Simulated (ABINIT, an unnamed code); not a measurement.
**TlCl (Fm-3m): one start, several treatments of the self-energy**

How much does the gap of TlCl (Fm-3m) depend on the approximation to the self-energy?

Method: LDA and many-body steps on it, plane waves, in ABINIT 10.8.3.

### Step 1. Set-up

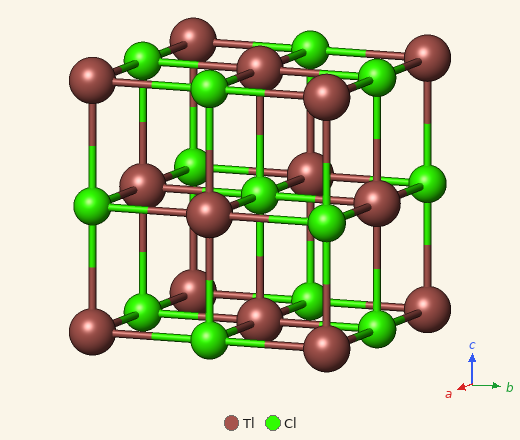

The starting structure, seen slightly off an axis (thallium brown, chlorine green). This picture shows the conventional cell, with its axes. Some periodic images of atoms are drawn too.

Structure file:

```cif
data_structure
_symmetry_space_group_name_H-M 'P 1'
_symmetry_Int_Tables_number 1
_cell_length_a 4.5531
_cell_length_b 4.5531
_cell_length_c 4.5531
_cell_angle_alpha 60.000
_cell_angle_beta 60.000
_cell_angle_gamma 60.000
_cell_volume 66.74
loop_
_atom_site_label
_atom_site_type_symbol
_atom_site_fract_x
_atom_site_fract_y
_atom_site_fract_z
_atom_site_occupancy
Tl1 Tl 0.00000 0.00000 0.00000 1
Cl2 Cl 0.50000 0.50000 0.50000 1
```

The cell and positions are those that the Materials Project relaxed with its own functionals (PBE, PBE+U or r2SCAN), kept fixed. This is not the form that TlCl usually takes at ambient conditions. Spin-orbit coupling is left out unless a step names it.

### Step 2. Empty states on the mesh, 4×4×4 mesh, 217 bands

This step: ABINIT 10.8.3; DFT, LDA, plane waves, norm-conserving pseudopotentials.

The sums over transitions need many empty states on a uniform mesh; this step solves for them.

The input, run.abi:

```
acell 3*1.0 Angstrom
rprim 
  0.000000000000 3.219550764400 3.219550764400
  3.219550764400 0.000000000000 3.219550764400
  3.219550764400 3.219550764400 0.000000000000
ntypat 2
znucl 81 17
natom 2
typat 1 2
xred 
  0.000000000000 0.000000000000 0.000000000000
  0.500000000000 0.500000000000 0.500000000000
pp_dirpath "pseudos"
pseudos "Tl.upf, Cl.upf"
ecut 27
ngkpt 4 4 4
nshiftk 1
shiftk 0 0 0
kptopt 1
chksymbreak 0
irdden 1
istwfk *1
nband 217
prtvol 0
optdriver 6
gwr_task "HDIAGO"
paral_kgb 0
occopt 1
indata_prefix "in"
outdata_prefix "out"
tmpdata_prefix "tmp"
```

Started as:

```console
> OMP_NUM_THREADS=1 mpirun -n 4 abinit run.abi > log
```

Log:

```text
.Version 10.8.3 of ABINIT. v10.8.2 released Aug 2026.

 Symmetries : space group Fm -3 m (#225); Bravais cF (face-center cubic)
[... echo of the input left out ...]
== DATASET  1 ==================================================================
-   mpi_nproc: 4, omp_nthreads: 1 (-1 if OMP is not activated)

--- !DatasetInfo
iteration_state: {dtset: 1, }
dimensions: {natom: 2, nkpt: 8, mband: 217, nsppol: 1, nspinor: 1, nspden: 1, mpw: 3042, }
cutoff_energies: {ecut:  27.0, pawecutdg:  -1.0, }
[...]
Direct band gap semiconductor
 Fundamental gap:     2.175 (eV)
   VBM:     0.742 (eV) at k: [ 5.0000E-01,  0.0000E+00,  0.0000E+00]
   CBM:     2.917 (eV) at k: [ 5.0000E-01,  0.0000E+00,  0.0000E+00]
 Direct gap:         2.175 (eV) at k: [ 5.0000E-01,  0.0000E+00,  0.0000E+00]

== END DATASET(S) ==============================================================
================================================================================

 -outvars: echo values of variables after computation  --------
           etotal      0.0000000000E+00
            nband         217
             nkpt           8
          spgroup         225
 [... the other variables as echoed above ...]

 Calculation completed.
```

Wall time 84 s (4 MPI ranks of Arm Neoverse N1, shared host); peak memory 2.2 GiB; 5.6 min of CPU time.

Numbers from this step:

| Item | Value |
| --- | --- |
| gap | 2.175 eV |
| k of the valence top | 0.5, 0, 0 |
| k of the conduction bottom | 0.5, 0, 0 |
| least direct gap | 2.175 eV |
| k points computed | 8 |
| lowest point of the top converged band, above the valence top | 112.7989 eV |

On this mesh the gap is 2.175 eV.

The density comes from a self-consistent run that is not shown.

### Step 3. Screening, 4×4×4 mesh, 91 bands, screening to 141.5 eV

The RPA dielectric matrix is built and inverted for each q.

This step: RPA screening on LDA, plane waves, norm-conserving pseudopotentials.

Edit run.abi of step 2 so:

```diff
@@ -20,10 +20,11 @@
 chksymbreak 0
-irdden 1
 istwfk *1
-nband 217
-prtvol 0
-optdriver 6
-gwr_task "HDIAGO"
-paral_kgb 0
 occopt 1
+irdwfk 1
+optdriver 3
+nband 91
+ecuteps 5.2
+inclvkb 2
+awtr 1
+symchi 1
 indata_prefix "in"
```

Log:

```text
.Version 10.8.3 of ABINIT. v10.8.2 released Aug 2026.

 Symmetries : space group Fm -3 m (#225); Bravais cF (face-center cubic)
[... echo of the input left out ...]
== DATASET  1 ==================================================================
-   mpi_nproc: 4, omp_nthreads: 1 (-1 if OMP is not activated)

--- !DatasetInfo
iteration_state: {dtset: 1, }
dimensions: {natom: 2, nkpt: 8, mband: 91, nsppol: 1, nspinor: 1, nspden: 1, mpw: 3042, }
cutoff_energies: {ecut:  27.0, pawecutdg:  -1.0, }
electrons: {nelect:   2.00000000E+01, charge:   0.00000000E+00, occopt:   1.00000000E+00, tsmear:   1.00000000E-02, }

 SCREENING: Calculation of the susceptibility and dielectric matrices

 Based on a program developped by R.W. Godby, V. Olevano, G. Onida, and L. Reining.
 Incorporated in ABINIT by V. Olevano, G.-M. Rignanese, and M. Torrent.
.Using double precision arithmetic ; gwpc =  8

[... cell and pseudopotentials left out ...]
--------------------------------------------------------------------------------

 ==== K-mesh for the wavefunctions ====
 Number of points in the irreducible wedge :     8
[... list of points left out ...]
 Together with 48 symmetry operations and time-reversal symmetry
 yields    64 points in the full Brillouin Zone.

 ==== Q-mesh for the screening function ====
 Number of points in the irreducible wedge :     8
[... list of points left out ...]
 Together with 48 symmetry operations and time-reversal symmetry
 yields    64 points in the full Brillouin Zone.

 setmesh: FFT mesh size selected  =    30x   30x   30
          total number of points  =        27000

 vcoul_init : cutoff-mode = AUXILIARY_FUNCTION
 q-points for optical limit:   1
     1)      0.000010    0.000020    0.000030

- screening: taking advantage of time-reversal symmetry
- Maximum band index for partially occupied states nbvw = 10
- Remaining bands to be divided among processors   nbcw = 81
- Number of bands treated by each node ~20

 Number of electrons calculated from density =   20.0000; Expected =   20.0000
 average of density, n =  0.044404
 r_s =    1.7519
 omega_plasma =   20.3266 [eV]

 calculating chi0 at frequencies [eV] :
  1    0.000000E+00    0.000000E+00
  2    0.000000E+00    2.032658E+01

--------------------------------------------------------------------------------
  q-point number  1        q = ( 0.000000, 0.000000, 0.000000) [r.l.u.]
--------------------------------------------------------------------------------
[... chi0 elements left out ...]
 For q-point:  0.000010 0.000020 0.000030
  dielectric constant =   4.5159
  dielectric constant without local fields =   5.5423

  Average fulfillment of the sum rule on Im[epsilon] for q-point    1 :     79.62  [%]
[... wings left out ...]
  q-point number  2        q = ( 0.250000, 0.000000, 0.000000) [r.l.u.]
--------------------------------------------------------------------------------
[... chi0 elements left out ...]
  Average fulfillment of the sum rule on Im[epsilon] for q-point    2 :    107.48  [%]

 [... 6 further q-points ...]
```

Elapsed: 57 s, on 4 MPI ranks; peak memory 0.8 GiB; 3.8 min of CPU time.

This step gave:

| Item | Value |
| --- | --- |
| ε∞ with local fields, on this mesh, along the program's q direction | 4.516 |
| the same without local fields | 5.542 |
| plasma frequency | 20.33 eV |
| plane waves in the screening matrix | 259 |

Local fields lower ε∞ by 19 %.

### Step 4. G0W0, Godby-Needs plasmon pole

The self-energy is evaluated for the states that the input lists, and the levels follow from it, in one-shot runs by the linearised quasiparticle equation.

This step: G0W0 on LDA, plane waves, norm-conserving pseudopotentials.

Edit run.abi of step 3 so:

```diff
@@ -23,8 +23,17 @@
 irdwfk 1
-optdriver 3
+optdriver 4
 nband 91
+gwcalctyp 0
+ecutsigx 27
+symsigma 1
+nkptgw 2
+kptgw 
+  0.5000000000 0.0000000000 0.0000000000
+  0.0000000000 0.0000000000 0.0000000000
+bdgw 
+  8 13
+  8 13
 ecuteps 5.2
-inclvkb 2
-awtr 1
-symchi 1
+irdscr 1
+ppmodel 1
 indata_prefix "in"
```

Log:

```text
.Version 10.8.3 of ABINIT. v10.8.2 released Aug 2026.

 Symmetries : space group Fm -3 m (#225); Bravais cF (face-center cubic)
[... echo of the input left out ...]
== DATASET  1 ==================================================================
-   mpi_nproc: 4, omp_nthreads: 1 (-1 if OMP is not activated)

--- !DatasetInfo
iteration_state: {dtset: 1, }
dimensions: {natom: 2, nkpt: 8, mband: 91, nsppol: 1, nspinor: 1, nspden: 1, mpw: 3042, }
cutoff_energies: {ecut:  27.0, pawecutdg:  -1.0, }
electrons: {nelect:   2.00000000E+01, charge:   0.00000000E+00, occopt:   1.00000000E+00, tsmear:   1.00000000E-02, }

 SIGMA: Calculation of the GW corrections

 Based on a program developped by R.W. Godby, V. Olevano, G. Onida, and L. Reining.
 Incorporated in ABINIT by V. Olevano, G.-M. Rignanese, and M. Torrent.
.Using double precision arithmetic ; gwpc =  8

[... cell and pseudopotentials left out ...]
--------------------------------------------------------------------------------

 ==== K-mesh for the wavefunctions ====
 Number of points in the irreducible wedge :     8
[... list of points left out ...]
 Together with 48 symmetry operations and time-reversal symmetry
 yields    64 points in the full Brillouin Zone.

 ==== Q-mesh for screening function ====
 Number of points in the irreducible wedge :     8
[... list of points left out ...]
 Together with 48 symmetry operations and time-reversal symmetry
 yields    64 points in the full Brillouin Zone.

 vcoul_init : cutoff-mode = AUXILIARY_FUNCTION
 q-points for optical limit:   1
     1)      0.000010    0.000020    0.000030
 setmesh: FFT mesh size selected  =    45x   45x   45
          total number of points  =        91125

 Number of electrons calculated from density =   20.0000; Expected =   20.0000
 average of density, n =  0.044404
 r_s =    1.7519
 omega_plasma =   20.3266 [eV]

 === KS Band Gaps ===
  >>>> For spin  1
   Minimum direct gap =   2.1755 [eV], located at k-point      :   0.5000  0.0000  0.0000
   Fundamental gap    =   2.1755 [eV], Top of valence bands at :   0.5000  0.0000  0.0000
                                       Bottom of conduction at :   0.5000  0.0000  0.0000
 SIGMA fundamental parameters:
 PLASMON POLE MODEL  1
 number of plane-waves for SigmaX                 2975
 number of plane-waves for SigmaC and W            259
 number of plane-waves for wavefunctions          2975
 number of bands                                    91
 number of independent spin polarizations            1
 number of spinorial components                      1
 number of k-points in IBZ                           8
 number of q-points in IBZ                           8
 number of symmetry operations                      48
 number of k-points in BZ                           64
 number of q-points in BZ                           64
 number of frequencies for dSigma/dE                 9
 frequency step for dSigma/dE [eV]                0.25
 number of omega for Sigma on real axis              0
 max omega for Sigma on real axis  [eV]           0.00
 zcut for avoiding poles [eV]                     0.10

 EPSILON^-1 parameters (SCR file):
 dimension of the eps^-1 matrix on file            259
 dimension of the eps^-1 matrix used               259
 number of plane-waves for wavefunctions          2975
 number of bands                                    91
 number of q-points in IBZ                           8
 number of frequencies                               2
 number of real frequencies                          1
 number of imag frequencies                          1

 matrix elements of self-energy operator (all in [eV])

 Perturbative Calculation

--- !SelfEnergy_ee
iteration_state: {dtset: 1, }
kpoint     : [   0.500,    0.000,    0.000, ]
spin       : 1
KS_gap     :    2.175
QP_gap     :    3.798
Delta_QP_KS:    1.622
data: !SigmaeeData |
     Band     E0 <VxcDFT>   SigX SigC(E0)      Z dSigC/dE  Sig(E)    E-E0       E
        8  -0.881 -13.991 -18.257   2.957   0.769  -0.300 -14.998  -1.008  -1.888
        9  -0.881 -13.991 -18.257   2.957   0.769  -0.300 -14.998  -1.008  -1.888
       10   0.742 -14.388 -17.213   1.525   0.789  -0.267 -15.414  -1.026  -0.285
       11   2.917  -8.435  -5.073  -2.644   0.831  -0.204  -7.839   0.596   3.513
       12   5.337  -9.489  -5.756  -2.769   0.825  -0.212  -8.694   0.795   6.132
       13   5.337  -9.489  -5.756  -2.769   0.825  -0.212  -8.694   0.795   6.132

--- !SelfEnergy_ee
iteration_state: {dtset: 1, }
kpoint     : [   0.000,    0.000,    0.000, ]
spin       : 1
KS_gap     :    8.549
QP_gap     :   10.493
Delta_QP_KS:    1.944
data: !SigmaeeData |
     Band     E0 <VxcDFT>   SigX SigC(E0)      Z dSigC/dE  Sig(E)    E-E0       E
[...]
11   7.496 -10.428  -6.253  -3.119   0.806  -0.240  -9.576   0.852   8.348
       12   7.496 -10.428  -6.253  -3.119   0.806  -0.240  -9.576   0.852   8.348
       13   7.496 -10.428  -6.253  -3.119   0.806  -0.240  -9.576   0.852   8.348

== END DATASET(S) ==============================================================
================================================================================

 -outvars: echo values of variables after computation  --------
           etotal      0.0000000000E+00
            nband          91
             nkpt           8
          spgroup         225
 [... the other variables as echoed above ...]

 Calculation completed.
```

Run time: 23 s. Hardware: 4 MPI ranks; peak memory 0.85 GiB.

This step gave:

```
G0W0 gap on the points computed              : 3.798 eV
starting gap on the mesh                     : 2.175 eV
k of the valence top                         : 0.5, 0, 0
k of the conduction bottom                   : 0.5, 0, 0
Z at the valence top                         : 0.789
Z at the conduction bottom                   : 0.831
least direct G0W0 gap on the computed points : 3.798 eV
```

The gap on the mesh goes from 2.18 eV to 3.80 eV, a correction of +1.62 eV.

### Step 5. G0W0, Hybertsen-Louie plasmon pole

Edit run.abi of step 4 so:

```diff
@@ -37,3 +37,3 @@
 irdscr 1
-ppmodel 1
+ppmodel 2
 indata_prefix "in"
```

Log:

```text
.Version 10.8.3 of ABINIT. v10.8.2 released Aug 2026.

 Symmetries : space group Fm -3 m (#225); Bravais cF (face-center cubic)
[... echo of the input left out ...]
== DATASET  1 ==================================================================
-   mpi_nproc: 4, omp_nthreads: 1 (-1 if OMP is not activated)

--- !DatasetInfo
iteration_state: {dtset: 1, }
dimensions: {natom: 2, nkpt: 8, mband: 91, nsppol: 1, nspinor: 1, nspden: 1, mpw: 3042, }
cutoff_energies: {ecut:  27.0, pawecutdg:  -1.0, }
electrons: {nelect:   2.00000000E+01, charge:   0.00000000E+00, occopt:   1.00000000E+00, tsmear:   1.00000000E-02, }

 SIGMA: Calculation of the GW corrections

 Based on a program developped by R.W. Godby, V. Olevano, G. Onida, and L. Reining.
 Incorporated in ABINIT by V. Olevano, G.-M. Rignanese, and M. Torrent.
.Using double precision arithmetic ; gwpc =  8

[... cell and pseudopotentials left out ...]
--------------------------------------------------------------------------------

 ==== K-mesh for the wavefunctions ====
 Number of points in the irreducible wedge :     8
[... list of points left out ...]
 Together with 48 symmetry operations and time-reversal symmetry
 yields    64 points in the full Brillouin Zone.

 ==== Q-mesh for screening function ====
 Number of points in the irreducible wedge :     8
[... list of points left out ...]
 Together with 48 symmetry operations and time-reversal symmetry
 yields    64 points in the full Brillouin Zone.

 vcoul_init : cutoff-mode = AUXILIARY_FUNCTION
 q-points for optical limit:   1
     1)      0.000010    0.000020    0.000030
 setmesh: FFT mesh size selected  =    45x   45x   45
          total number of points  =        91125

 Number of electrons calculated from density =   20.0000; Expected =   20.0000
[...]
number of omega for Sigma on real axis              0
 max omega for Sigma on real axis  [eV]           0.00
 zcut for avoiding poles [eV]                     0.10

 EPSILON^-1 parameters (SCR file):
 dimension of the eps^-1 matrix on file            259
 dimension of the eps^-1 matrix used               259
 number of plane-waves for wavefunctions          2975
 number of bands                                    91
 number of q-points in IBZ                           8
 number of frequencies                               2
 number of real frequencies                          1
 number of imag frequencies                          1

 matrix elements of self-energy operator (all in [eV])

 Perturbative Calculation

--- !SelfEnergy_ee
iteration_state: {dtset: 1, }
kpoint     : [   0.500,    0.000,    0.000, ]
spin       : 1
KS_gap     :    2.175
QP_gap     :    3.847
Delta_QP_KS:    1.671
data: !SigmaeeData |
     Band     E0 <VxcDFT>   SigX SigC(E0)      Z dSigC/dE  Sig(E)    E-E0       E
        8  -0.881 -13.991 -18.257   2.619   0.822  -0.216 -15.346  -1.355  -2.235
        9  -0.881 -13.991 -18.257   2.619   0.822  -0.216 -15.346  -1.355  -2.235
       10   0.742 -14.388 -17.213   1.322   0.833  -0.200 -15.640  -1.252  -0.511
[...]
--- !SelfEnergy_ee
iteration_state: {dtset: 1, }
kpoint     : [   0.000,    0.000,    0.000, ]
spin       : 1
KS_gap     :    8.549
QP_gap     :   10.755
Delta_QP_KS:    2.206
data: !SigmaeeData |
     Band     E0 <VxcDFT>   SigX SigC(E0)      Z dSigC/dE  Sig(E)    E-E0       E
[...]
12   7.496 -10.428  -6.253  -3.300   0.849  -0.178  -9.686   0.743   8.239
       13   7.496 -10.428  -6.253  -3.300   0.849  -0.178  -9.686   0.743   8.239

== END DATASET(S) ==============================================================
================================================================================

 -outvars: echo values of variables after computation  --------
           etotal      0.0000000000E+00
            nband          91
             nkpt           8
          spgroup         225
 [... the other variables as echoed above ...]

 Calculation completed.
```

It took 22 s on 4 MPI ranks; peak memory 0.83 GiB.

Numbers from this step:

* G0W0 gap on the points computed: 3.847 eV
* starting gap on the mesh: 2.175 eV
* k of the valence top: 0.5, 0, 0
* k of the conduction bottom: 0.5, 0, 0
* Z at the valence top: 0.833
* Z at the conduction bottom: 0.864
* least direct G0W0 gap on the computed points: 3.847 eV

Against G0W0 in ABINIT (4×4×4 mesh, 91 bands, screening to 141.5 eV, Godby-Needs plasmon pole), the gap moves by +0.049 eV.

### Step 6. G0W0, Engel-Farid plasmon pole

Edit run.abi of step 5 so:

```diff
@@ -37,3 +37,3 @@
 irdscr 1
-ppmodel 2
+ppmodel 4
 indata_prefix "in"
```

Log:

```text
.Version 10.8.3 of ABINIT. v10.8.2 released Aug 2026.

 Symmetries : space group Fm -3 m (#225); Bravais cF (face-center cubic)
[... echo of the input left out ...]
== DATASET  1 ==================================================================
-   mpi_nproc: 4, omp_nthreads: 1 (-1 if OMP is not activated)

--- !DatasetInfo
iteration_state: {dtset: 1, }
dimensions: {natom: 2, nkpt: 8, mband: 91, nsppol: 1, nspinor: 1, nspden: 1, mpw: 3042, }
cutoff_energies: {ecut:  27.0, pawecutdg:  -1.0, }
[...]
Band     E0 <VxcDFT>   SigX SigC(E0)      Z dSigC/dE  Sig(E)    E-E0       E
[...]
12   7.496 -10.428  -6.253  -3.197   0.813  -0.230  -9.633   0.795   8.292
       13   7.496 -10.428  -6.253  -3.197   0.813  -0.230  -9.633   0.795   8.292

== END DATASET(S) ==============================================================
================================================================================

 -outvars: echo values of variables after computation  --------
           etotal      0.0000000000E+00
            nband          91
             nkpt           8
          spgroup         225
 [... the other variables as echoed above ...]

 Calculation completed.
```

Wall time 12 s (4 MPI ranks); peak memory 0.81 GiB.

This step gave:

- G0W0 gap on the points computed: 3.883 eV
- starting gap on the mesh: 2.175 eV
- k of the valence top: 0.5, 0, 0
- k of the conduction bottom: 0.5, 0, 0
- least direct G0W0 gap on the computed points: 3.883 eV

Against G0W0 in ABINIT (4×4×4 mesh, 91 bands, screening to 141.5 eV, Godby-Needs plasmon pole), the gap moves by +0.085 eV.

[end of part 1 of 2]

[Paths, hosts, dates, memory and timing lines, banners, echoed tables and standing remarks are left out of the program output.]

[Logs are printed without paths, hosts, clocks, repeated set-up lines and the standing remarks that a program may print on its own settings, such as how far it seeks lower states.]

[Runs of the session that timed out or met a known fault of the program may be left out.]

[Hosts, paths, dates, database ids (printed as entryN), source tags and the programs' standing remarks are cut or masked in the printed files.]

[G0W0 gaps are taken among the corrected bands and points alone; a level outside them can change the order at an edge.]

[Where the unnamed code stands beside ABINIT at settings called matched, ABINIT's density can come from a denser mesh and the files from another edition; pairs whose starting gaps differed by over 0.03 eV were left out, so agreement reads better than it is.]
